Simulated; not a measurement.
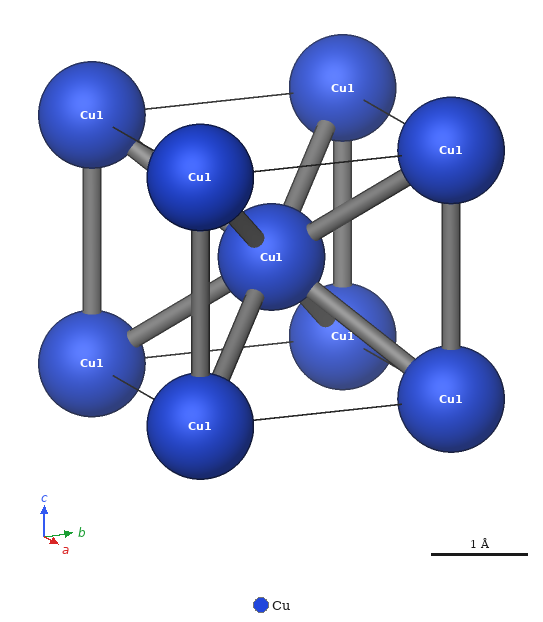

*The input geometry (ball-and-stick view of the cell 2 times as large as that of the calculation, set on its symmetry axes, seen slightly off an axis; atoms are numbered from 1 in the order of the input).*

## Phonon calculation, with input and output: Cu

Cu (I4/mmm, 1 atom in the cell), computed with DFT LDA, scalar-relativistic, plane waves, PAW, no spin polarisation.

The structure derives from a Materials Project entry. It belongs to a series of runs on one base structure; here: response run with phthr1e-06. Figures and captions count atoms from 1; the log counts them from 0 in places.

Input file:
```yaml
crystal:
  lattice:
    - [-1.427834344, 1.427834344, 1.3413077449]
    - [1.427834344, -1.427834344, 1.3413077449]
    - [1.427834344, 1.427834344, -1.3413077449]
  atoms:
    - { symbol: Cu, position: [0.0, 0.0, 0.0] }
basis:
  ecutwfc: 420
kpoints:
  mp_grid: { grid: [24, 24, 24] }
hamiltonian:
  xc: lda
scf:
  occupations: { method: fermi_dirac, width: 0.15 }
  convergence: { dr2_threshold: 1.0e-06 }
output:
  eigenvalues: true
phonons:
  method: dfpt
```

Machine: 1 thread of Intel Xeon (Sapphire Rapids), 32 GiB of memory available, shared host.

Run as:
```bash
dft run input.yaml --threads 1 --pin off --max-ram 3072MiB --backend cpu --events-out ev --progress --plain --runs-dir out
```

The program's output:
```
zone centre: on kpoints.mp_grid the ground state, and the responses unless they are solved on pairs of k-points, stand on 1963 of the mesh's 13824 k-points, reduced under 8 symmetry operations, with k and −k counted as one. Each operation leaves every solved displacement unchanged or reverses it
Engine: dft, x86_64-unknown-linux-gnu
Pseudopotentials: kind: paw
Pseudopotential: Cu, paw, valence charge 19, recommended cutoff 420 eV (normal), Cu.paw
Functional definition: SPW92
  exchange = slater_x
  correlation = pw_c
Crystal: 1 atoms, lattice volume = 10.938 Å³
Basis set: ecut = 420 eV, 209 PW (Γ), exchange–correlation on 36×36×36 points (8 copies of the dense FFT grid, shifted against one another)
Bands: 14, of which v1, the nominal top of the filled ones, is band 10 counted from 1 (9 counted from 0)
Symmetry: 16 space group operations
k-points: 1963 of 13824 (irreducible under 8 space group operations)
Non-local potential: Cu, projectors of the file, l = 0: 3, l = 1: 2, l = 2: 3, l = 3: 1
PAW form: soft (Blöchl's): semilocal exchange-correlation on the pseudo side does not see the compensation charge
PAW frozen core: Cu, regenerated for the run's functional, and the local potential with it (the file was generated under x = pbe(κ = 0.804, μ = 0.2195149727645171), c = pbe(β = 0.06672455060314922))
PAW one-centre angular grid: Cu, 590 points (default); XC on 64 Gauss nodes
Initial density: superposition of atomic densities (neutral atoms: chi_scale 0, normalization atom), corrected by the library's trained network
Initial wavefunctions: pseudopotential atomic-orbital guess
Functional: x = slater, c = lda
SCF iter   1: F=—  HF=-6555.699966 eV  |F-HF|=—  |Δ(HF+E_count)|=         —  Δρ=2.45e-2  dr2=2.91e-2  ethr=1.77e-3  ⟨swp⟩=5.0  Hψ=137762  notcnv=0
preconditioner: auto → none  [metal: Δε(μ)=0.032 eV  Ē_g=18.063 eV  σ=0.150 eV  W_gap=0.05  n_scr=0 (ndim 8)  ℏωp=37.2 eV  f_vac=0.000  D(μ)=0.32/eV (n_scr^D=0)]
SCF iter   2: F=—  HF=-6555.692383 eV  |F-HF|=—  |Δ(HF+E_count)|=   7.58e-3  Δρ=2.05e-3  dr2=3.51e-4  ethr=1.53e-4  ⟨swp⟩=2.8  Hψ=60177  notcnv=0  defer=109
SCF iter   3: F=—  HF=-6555.692319 eV  |F-HF|=—  |Δ(HF+E_count)|=   6.45e-5  Δρ=1.56e-3  dr2=6.94e-5  ethr=1.85e-6  ⟨swp⟩=2.1  Hψ=39598  notcnv=0  defer=109
iter 4 did not close the SCF: its close was put off for the readings that it lacked (scf_convergence_deferred on its scf_iter line)
SCF iter   4: F=-6555.692363 eV  HF=-6555.692364 eV  |F-HF|=2.09e-7  |Δ(HF+E_count)|=   4.47e-5  Δρ=3.22e-5  dr2=7.97e-8  ethr=3.65e-7  ⟨swp⟩=1.0  Hψ=27541  notcnv=0  defer=109
iter 5 did not close the SCF: its close was put off for the readings that it lacked (scf_convergence_deferred on its scf_iter line)
SCF iter   5: F=-6555.692364 eV  HF=-6555.692364 eV  |F-HF|=8.82e-11  |Δ(HF+E_count)|=   7.39e-8  Δρ=3.75e-6  dr2=2.56e-10  ethr=4.19e-10  ⟨swp⟩=2.1  Hψ=46648  notcnv=0  defer=109
SCF iter   6: F=-6555.692364 eV  HF=-6555.692364 eV  |F-HF|=4.37e-11  |Δ(HF+E_count)|=  1.65e-10  Δρ=3.50e-7  dr2=2.32e-12  ethr=1.35e-12  ⟨swp⟩=4.6  Hψ=136486  notcnv=0
SCF 1 converged in 6 iterations: F = -6555.692364 eV  dr2 = 2.32e-12
  greatest PAW one-centre occupation: 1.000 electrons in one spin orbital (limit 2), on the Cu atom at site 0 (counted from 0), in its partial waves of l = 0
```

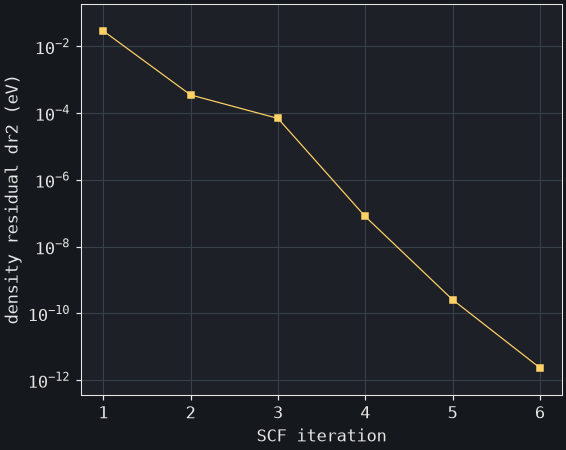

*Convergence of the self-consistent field: density residual dr2 against the SCF iteration.*

The residual falls at every step.

```
DFPT response loops at Γ: preconditioner auto → Kerker (q_TF=auto, 2.991 Å⁻¹) (partly filled bands, converged f_vac=0.000); β = 1.00, the filter's whole step (`scf.mixing.beta` (0.50) is not read by the response loops under this deck's `scf.mixing.preconditioner`; to damp them name `kerker` or `kerker_dos`, under which they read `scf.mixing.beta`, and type it under 1.00, their step now; both keys bind the ground state too); Broyden in place of MSR1
SCF converged after 6 iterations
Free energy (F): -6555.692364 eV
Harris-Foulkes:  -6555.692364 eV  (|F-HF|=4.37e-11)
Internal energy: -6555.669571 eV  (E = F + TS)
E sigma→0 (E₀):  -6555.680967 eV
Entropy (-TS):   -0.022793 eV (-22.793 meV/atom)
Fermi energy:    18.054630 eV
--- Per-component energies (eV) ---
  E_band       = -335.644129
  E_kinetic    = 301.526309
  E_local      = -3910.667014  (includes V_loc(G=0)·N_el)
  E_nonlocal   = 393.546734
  E_hartree    = 1723.518794
  E_xc         = -89.855653
  E_vxc        = -116.548907  (∫ρ·V_xc dr)
  E_paw        = -1592.458015  (= ΣΔE_a)
  E_vpaw       = -450.539175  (= ΣTr[D̂ρ^β])
  E_aug_tail   = 0.000241  (compensation charges beyond the density's cutoff)
  E_ewald      = -3381.730627
  E_core_change = 0.449660  (= ΣΔE_core)
  E_smearing   = -0.022793  (= −TS)
  E_closure    = -0.000000  (closes the sum)
  Σ components = -6555.692364   (vs F -6555.692364, Δ=0.00e0)
--- Band table (eV; the first three rows and the last of 1963) ---
  k-point 0: bands = ["-93.9031", "-51.6365", "-51.6303", "-51.6303", "8.0264", "14.4846", "14.7714", "14.7714", "15.6571", "15.9646", "43.2460", "43.2460", "45.0214", "47.4713"]
  k-point 1: bands = ["-93.9027", "-51.6373", "-51.6329", "-51.6302", "8.0945", "14.4866", "14.7594", "14.7992", "15.6424", "15.9624", "42.2572", "43.2512", "44.8503", "46.5804"]
  k-point 2: bands = ["-93.9016", "-51.6407", "-51.6398", "-51.6299", "8.2975", "14.4909", "14.7243", "14.8813", "15.6024", "15.9561", "40.2616", "43.1628", "44.4330", "45.6471"]
  k-point 1962: bands = ["-93.8631", "-51.7511", "-51.7511", "-51.7383", "12.9012", "12.9634", "16.4456", "16.4456", "16.5163", "25.6710", "25.6710", "28.1841", "31.7304", "32.4717"]
--- Phonons (Γ-DFPT): 2 representative perturbations + reference, on 1963 of 13824 k-points (Σ response iterations 8) ---
  k mesh reduced under 8 symmetry operations, with k and −k counted as one. Each operation leaves every solved displacement unchanged or reverses it
  ASR residual: 2.393e-4 → 0.000e0 eV/Å²; symmetrization residual: 5.314e-20 eV/Å²
  ASR residual per site (eV/Å²): 2.39e-4
  Γ frequencies (cm⁻¹): 0.00 0.00 0.00
  non-analytic LO–TO correction: not included (Born effective charges unavailable; polar crystals: no LO–TO splitting at Γ)
```

Results in brief:

```csv
quantity,value
outcome,converged
space group (tolerance 0.01 Å),I4/mmm (139)
electrons treated,19
free energy,−6555.6924 eV
Fermi energy,18.055 eV
gap on the k-point mesh,none (metallic)
wall time,61 s
peak memory,1.2 GiB
```

Remarks:

Results for this metal are sensitive to the k-point mesh.
